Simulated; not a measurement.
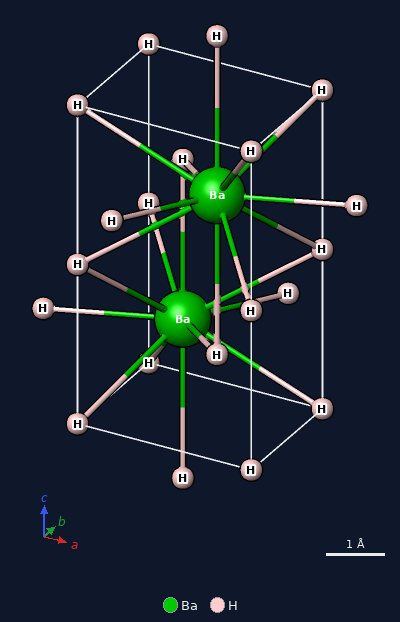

**Figure 1.** The input geometry (ball-and-stick view of the cell of the calculation, seen slightly off an axis; bonded neighbours outside the cell are drawn too).

Geometry relaxation, with input and output: BaH2

- system: BaH2 (P6₃/mmc, 6 atoms in the cell)
- method: DFT LDA, scalar-relativistic, plane waves, PAW, no spin polarisation

The structure derives from a Materials Project entry.

Output:
```
Engine: dft, x86_64-unknown-linux-gnu
Pseudopotentials: kind: paw
Pseudopotential: Ba, paw, valence charge 10, recommended cutoff 420 eV (normal), Ba.paw
Pseudopotential: H, paw, valence charge 1, recommended cutoff 420 eV (normal), H.paw
Functional definition: SPW92
  exchange = slater_x
  correlation = pw_c
Crystal: 6 atoms, lattice volume = 93.054 Å³
Basis set: ecut = 420 eV, 1837 PW (Γ)
Bands: 18, of which v1, the nominal top of the filled ones, is band 12 counted from 1 (11 counted from 0)
Symmetry: 24 space group operations
Space group: P63/mmc (ITA 194), of the structure as read, at distance tolerance 4.5e-5 Å
k-points: 28 of 216
Non-local potential: Ba, projectors of the file, l = 0: 3, l = 1: 2, l = 2: 2, l = 3: 2
Non-local potential: H, projectors of the file, l = 0: 2, l = 1: 1
PAW form: soft (Blöchl's): semilocal exchange-correlation on the pseudo side does not see the compensation charge
PAW frozen core: Ba, regenerated for the run's functional, and the local potential with it (the file was generated under x = pbe(κ = 0.804, μ = 0.2195149727645171), c = pbe(β = 0.06672455060314922))
PAW one-centre angular grid: Ba, 194 points (default); XC on 64 Gauss nodes
PAW one-centre angular grid: H, 110 points (default); XC on 64 Gauss nodes
Initial density: superposition of atomic densities (neutral atoms: chi_scale 0, normalization atom), corrected by the library's trained network
Initial wavefunctions: pseudopotential atomic-orbital guess
Functional: x = slater, c = lda
SCF iter   1: F=—  HF=-11625.038016 eV  |F-HF|=—  |Δ(HF+E_count)|=         —  Δρ=1.02e-2  dr2=8.13e-2  ethr=1.77e-3  ⟨swp⟩=8.5  Hψ=3290  notcnv=0
preconditioner: auto → Resta (q_TF=auto, 2.177 Å⁻¹)  ε∞=3.1  [insulator: Δε(μ)=1.480 eV  Ē_g=11.998 eV  σ=0.020 eV  W_gap=1.00  n_scr=20 (ndim 8)  ℏωp=17.2 eV  f_vac=0.000  D(μ)=0.00/eV (n_scr^D=0)  ε∞_Penn≈3.1]
SCF iter   2: F=—  HF=-11625.014079 eV  |F-HF|=—  |Δ(HF+E_count)|=   2.39e-2  Δρ=4.15e-3  dr2=1.30e-2  ethr=3.39e-4  ⟨swp⟩=2.7  Hψ=927  notcnv=0  defer=45
SCF iter   3: F=—  HF=-11625.010160 eV  |F-HF|=—  |Δ(HF+E_count)|=   3.92e-3  Δρ=4.13e-4  dr2=1.10e-4  ethr=5.44e-5  ⟨swp⟩=2.2  Hψ=697  notcnv=0  defer=47
SCF iter   4: F=—  HF=-11625.010171 eV  |F-HF|=—  |Δ(HF+E_count)|=   1.13e-5  Δρ=9.13e-5  dr2=5.92e-6  ethr=4.59e-7  ⟨swp⟩=2.0  Hψ=666  notcnv=0  defer=47
SCF iter   5: F=—  HF=-11625.010173 eV  |F-HF|=—  |Δ(HF+E_count)|=   1.38e-6  Δρ=1.04e-5  dr2=5.92e-8  ethr=2.47e-8  ⟨swp⟩=2.1  Hψ=783  notcnv=0  defer=47
SCF iter   6: F=-11625.010173 eV  HF=-11625.010173 eV  |F-HF|=4.11e-10  |Δ(HF+E_count)|=   2.74e-8  Δρ=1.50e-6  dr2=1.58e-9  ethr=2.47e-10  ⟨swp⟩=7.9  Hψ=2393  notcnv=0
SCF 1 converged in 6 iterations: F = -11625.010173 eV  dr2 = 1.58e-9
  greatest PAW one-centre occupation: 0.956 electrons in one spin orbital (limit 2), on the Ba atom at site 1 (counted from 0), in its partial waves of l = 0
relax step   1: F+E_penalty+E_count = -11625.01017273 eV  Δ(F+E_penalty+E_count) = +0.000e0 eV  max|allowed force component| = 1.850e-17 eV/Å  Δτ_max = 0.0000 Å  P = -0.029 GPa  Ω = 93.054 Å³  (6 SCF iters, dr2 threshold 1.00e-7 eV, accepted)
Initial density: handed on by an earlier stage of this run
Initial wavefunctions: pseudopotential atomic-orbital guess (no wavefunctions were taken with the density)
iter 1 solved again at ethr=4.07e-7 eV; its pass at ethr=3.10e-3 eV (dr2=9.78e-5 eV) is discarded
SCF iter   1: F=—  HF=-11625.010172 eV  |F-HF|=—  |Δ(HF+E_count)|=         —  Δρ=1.45e-6  dr2=1.60e-9  ethr=4.07e-7  ⟨swp⟩=3.6  Hψ=4703  notcnv=0
eigensolver tolerance schedule: the retry pair's looser diagonalisation over-reported the residual by 61176.53 of it (diagonalisation noise at an unbounded share of the residual, at the tolerance the schedule requests for it); recorded, not acted on — ethr = c·dr2/N_el stays at c = 1.0e-1
preconditioner: auto → Resta (q_TF=auto, 2.177 Å⁻¹)  ε∞=3.1  [insulator: Δε(μ)=1.654 eV  Ē_g=12.009 eV  σ=0.020 eV  W_gap=1.00  n_scr=20 (ndim 8)  ℏωp=17.2 eV  f_vac=0.000  D(μ)=0.00/eV (n_scr^D=0)  ε∞_Penn≈3.1]
SCF iter   2: F=—  HF=-11625.010173 eV  |F-HF|=—  |Δ(HF+E_count)|=   5.34e-7  Δρ=9.24e-7  dr2=6.50e-10  ethr=6.66e-12  ⟨swp⟩=3.2  Hψ=1165  notcnv=0
SCF iter   3: F=—  HF=-11625.010173 eV  |F-HF|=—  |Δ(HF+E_count)|=  1.80e-10  Δρ=2.90e-7  dr2=7.82e-11  ethr=2.71e-12  ⟨swp⟩=2.0  Hψ=597  notcnv=0
SCF iter   4: F=-11625.010173 eV  HF=-11625.010173 eV  |F-HF|=1.27e-11  |Δ(HF+E_count)|=  7.28e-12  Δρ=1.43e-7  dr2=1.74e-11  ethr=1.00e-12  ⟨swp⟩=4.5  Hψ=1821  notcnv=0
SCF 2 converged in 4 iterations: F = -11625.010173 eV  dr2 = 1.74e-11
relax step   2: F+E_penalty+E_count = -11625.01017273 eV  Δ(F+E_penalty+E_count) = -8.004e-11 eV  max|allowed force component| = 3.701e-17 eV/Å  Δτ_max = 0.0000 Å  P = -0.029 GPa  Ω = 93.054 Å³  stress off target by 3.86e-2 GPa  SCF on the basis re-selected at this cell (its energy is not comparable with the rows above)  (4 SCF iters)
```

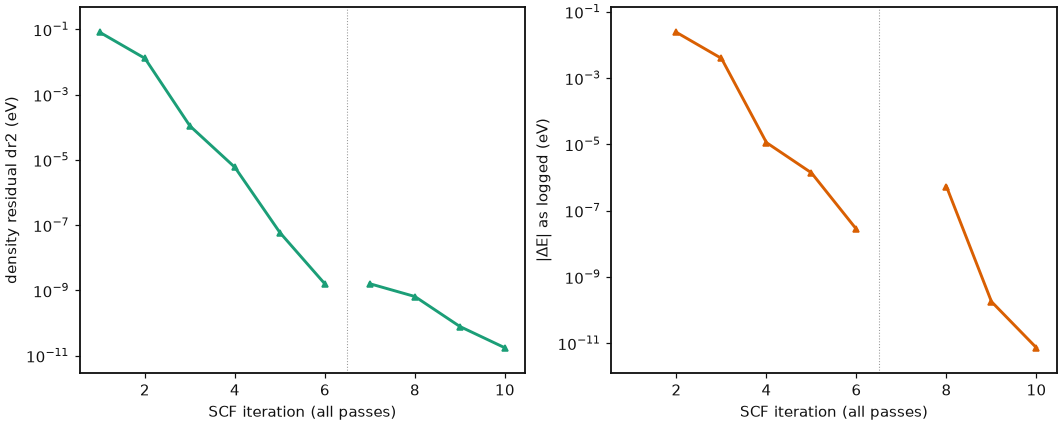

**Figure 2.** Convergence of the self-consistent field: density residual dr2 and size of the energy change against the SCF iteration. The dotted lines part the SCF passes of the relaxation: geometry steps, rejected trials and re-solves on a re-selected basis. The passes take 6 and 4 iterations.

```
basis re-selected at this cell: Δ(F+E_penalty+E_count) = -8.004e-11 eV, ΔP = +0.000 GPa vs the last step (what re-selecting the basis moved, of the pressure what is left beyond the Pulay correction that the steps carried, after the strain that the cell walked since its last selection, with what the two solves' SCF thresholds leave and, on support functions, any second-order correction that the steps lacked; it is no measure of the basis error at this ecutwfc). This SCF's stress stands 3.86e-2 GPa from its target on what of the cell is left free (relax.cell.stress_tol is 5.00e-2 GPa) and its largest allowed force component is 3.70e-17 eV/Å (relax.f_tol is 5.00e-3 eV/Å): within both
SCF converged after 4 iterations
Free energy (F): -11625.010173 eV
Harris-Foulkes:  -11625.010173 eV  (|F-HF|=1.27e-11)
Internal energy: -11625.010173 eV  (E = F + TS)
E sigma→0 (E₀):  -11625.010173 eV
Fermi energy:    7.819366 eV
--- Per-component energies (eV) ---
  E_band       = -96.461840
  E_kinetic    = 391.808521
  E_local      = -536.875542  (includes V_loc(G=0)·N_el)
  E_nonlocal   = 125.359610
  E_hartree    = 161.355317
  E_xc         = -370.783555
  E_vxc        = -319.989092  (∫ρ·V_xc dr)
  E_paw        = -10117.122818  (= ΣΔE_a)
  E_vpaw       = -79.471717  (= ΣTr[D̂ρ^β])
  E_aug_tail   = -0.004233  (compensation charges beyond the density's cutoff)
  E_ewald      = -1279.312503
  E_core_change = 0.565031  (= ΣΔE_core)
  E_smearing   = -0.000000  (= −TS)
  E_closure    = 0.000000  (closes the sum)
  Σ components = -11625.010173   (vs F -11625.010173, Δ=0.00e0)
--- Forces (eV/Å), atoms counted from 1 ---
  atom   1  Ba     0.00000000    -0.00000000     0.00000000
  atom   2  Ba     0.00000000     0.00000000     0.00000000
  atom   3  H      0.00000000    -0.00000000     0.00000000
  atom   4  H      0.00000000     0.00000000     0.00000000
  atom   5  H     -0.00000000     0.00000000     0.00000000
  atom   6  H     -0.00000000     0.00000000     0.00000000
  max |Σ_I F_I| component: 1.45e-17 eV/Å
--- Stress (GPa, compression-positive) ---
       -0.024284       0.000000       0.000000
       -0.000000      -0.024284       0.000000
        0.000000       0.000000      -0.038638
  P = ⅓ Tr σ = -0.0291 GPa (-0.291 kbar)
--- Band table (eV; the first three rows and the last of 28) ---
  k-point 0: bands = ["-19.7974", "-19.4928", "-5.8160", "-4.7794", "-4.7794", "-4.3864", "-4.3864", "-4.2204", "2.5991", "3.8383", "6.9251", "6.9716", "9.7358", "9.7358", "10.7523", "10.7523", "10.9810", "10.9810"]
  k-point 1: bands = ["-19.7777", "-19.5139", "-5.7330", "-4.7539", "-4.7539", "-4.4136", "-4.4136", "-4.3639", "2.8123", "3.9325", "6.7575", "6.9922", "9.5426", "9.5426", "10.5593", "10.5593", "11.2517", "11.2517"]
  k-point 2: bands = ["-19.7234", "-19.5712", "-5.4940", "-4.7173", "-4.6837", "-4.6837", "-4.4872", "-4.4872", "3.3330", "4.0672", "6.4986", "6.9063", "9.4082", "9.4082", "9.9552", "9.9552", "10.9683", "12.2723"]
  k-point 27: bands = ["-19.5916", "-19.5916", "-5.6850", "-5.6850", "-5.0063", "-5.0063", "-4.3381", "-4.3381", "5.3237", "5.3237", "5.7120", "5.7120", "8.6467", "8.6467", "11.5603", "11.5603", "12.0140", "12.0140"]
--- Relaxed structure (1 steps of the walk, 1 accepted, 1 SCFs on fresh bases) ---
  F+E_penalty+E_count = -11625.01017273 eV   max|allowed force component| = 3.701e-17 eV/Å   (the final SCF, on the basis selected at the relaxed cell)
  cell:  # Å, volume = 93.0536 Å³
    - [4.348127365384584, 0.0, 0.0]
    - [-2.174063682692292, 3.7655887573133513, 0.0]
    - [0.0, 0.0, 5.6832658077]
  atoms:
    - { symbol: Ba, position: [0.6666666666666667, 0.33333333333333337, 0.7499999999999999] }
    - { symbol: Ba, position: [0.33333333333333337, 0.6666666666666667, 0.24999999999999997] }
    - { symbol: H, position: [0.33333333333333337, 0.6666666666666667, 0.7499999999999999] }
    - { symbol: H, position: [0.6666666666666667, 0.33333333333333337, 0.24999999999999997] }
    - { symbol: H, position: [0.0, 0.0, 0.49999999999999994] }
    - { symbol: H, position: [0.0, 0.0, 0.0] }
```

Trajectory as extended XYZ (Å, eV, eV/Å), 2 frames, from step=1 to step=2:
```
6
Lattice="4.3481 0.0000 0.0000 -2.1741 3.7656 0.0000 0.0000 0.0000 5.6833" Properties=species:S:1:pos:R:3:forces:R:3 step=1 energy=-11625.01017 pressure_GPa=-0.03
Ba    2.1741    1.2552    4.2624    0.0000   0.0000   0.0000
Ba    0.0000    2.5104    1.4208    0.0000   0.0000   0.0000
H     0.0000    2.5104    4.2624    0.0000   0.0000   0.0000
H     2.1741    1.2552    1.4208    0.0000   0.0000   0.0000
H     0.0000    0.0000    2.8416    0.0000   0.0000   0.0000
H     0.0000    0.0000    0.0000    0.0000   0.0000   0.0000
6
Lattice="4.3481 0.0000 0.0000 -2.1741 3.7656 0.0000 0.0000 0.0000 5.6833" Properties=species:S:1:pos:R:3:forces:R:3 step=2 energy=-11625.01017 pressure_GPa=-0.03
Ba    2.1741    1.2552    4.2624    0.0000   0.0000   0.0000
Ba    0.0000    2.5104    1.4208    0.0000   0.0000   0.0000
H     0.0000    2.5104    4.2624    0.0000   0.0000   0.0000
H     2.1741    1.2552    1.4208    0.0000   0.0000   0.0000
H     0.0000    0.0000    2.8416    0.0000   0.0000   0.0000
H     0.0000    0.0000    0.0000    0.0000   0.0000   0.0000
```

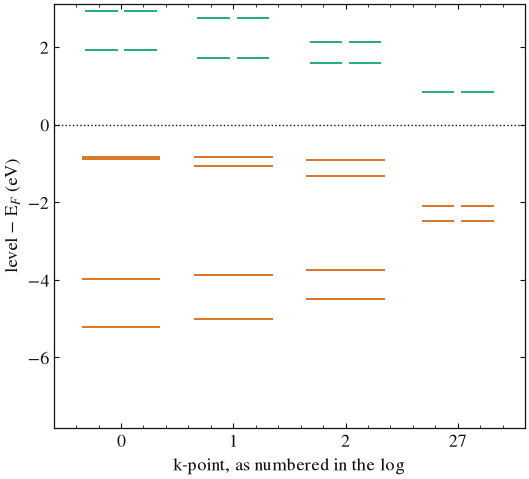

**Figure 3.** Kohn–Sham levels near the Fermi level (dotted) at the few k-points that the log prints; levels within 0.02 eV of each other stand side by side. Among these points the highest filled and lowest empty levels are 1.65 eV apart, which is the gap on the mesh.

This output came from the following input.

Input file:
```yaml
crystal:
  lattice:
    - [4.3481273654, 0.0, 0.0]
    - [-2.1740636827, 3.7655887573, 0.0]
    - [0.0, 0.0, 5.6832658077]
  atoms:
    - { symbol: Ba, position: [0.6666666667, 0.3333333333, 0.75] }
    - { symbol: Ba, position: [0.3333333333, 0.6666666667, 0.25] }
    - { symbol: H, position: [0.3333333333, 0.6666666667, 0.75] }
    - { symbol: H, position: [0.6666666667, 0.3333333333, 0.25] }
    - { symbol: H, position: [0.0, 0.0, 0.5] }
    - { symbol: H, position: [0.0, 0.0, 0.0] }
basis:
  ecutwfc: 420
kpoints:
  mp_grid: { grid: [6, 6, 6] }
hamiltonian:
  xc: lda
scf:
  occupations: { method: gaussian, width: 0.02 }
output:
  forces: true
  stress: true
  eigenvalues: true
relax:
  adjacent_minimum: "off"
  f_tol: 0.005
  max_steps: 80
  cell: { stress_tol: 0.05 }
```

Run as:
```bash
dft run input.yaml --threads 2 --pin off --max-ram 6144MiB --backend cpu --events-out ev --progress --plain --runs-dir out
```

Summary:

```tsv
quantity	value
outcome	converged
space group (tolerance 0.01 Å)	P6₃/mmc (194)
electrons treated	24
free energy	−11625.0102 eV
Fermi energy	7.819 eV
gap on the k-point mesh	1.65 eV
pressure	−0.03 GPa
final volume	93.05 Å³
largest force (length of the vector) at the end	under 0.001 eV/Å
final cell	a = 4.348 Å, b = 4.348 Å, c = 5.683 Å, α = 90.00°, β = 90.00°, γ = 120.00°
hardware	2 threads of Intel Xeon @ 2.50GHz (Skylake/Cascade Lake), 189 GiB of memory available, shared host
wall time	12 s (CPU time 14 s)
peak memory	0.39 GiB
```
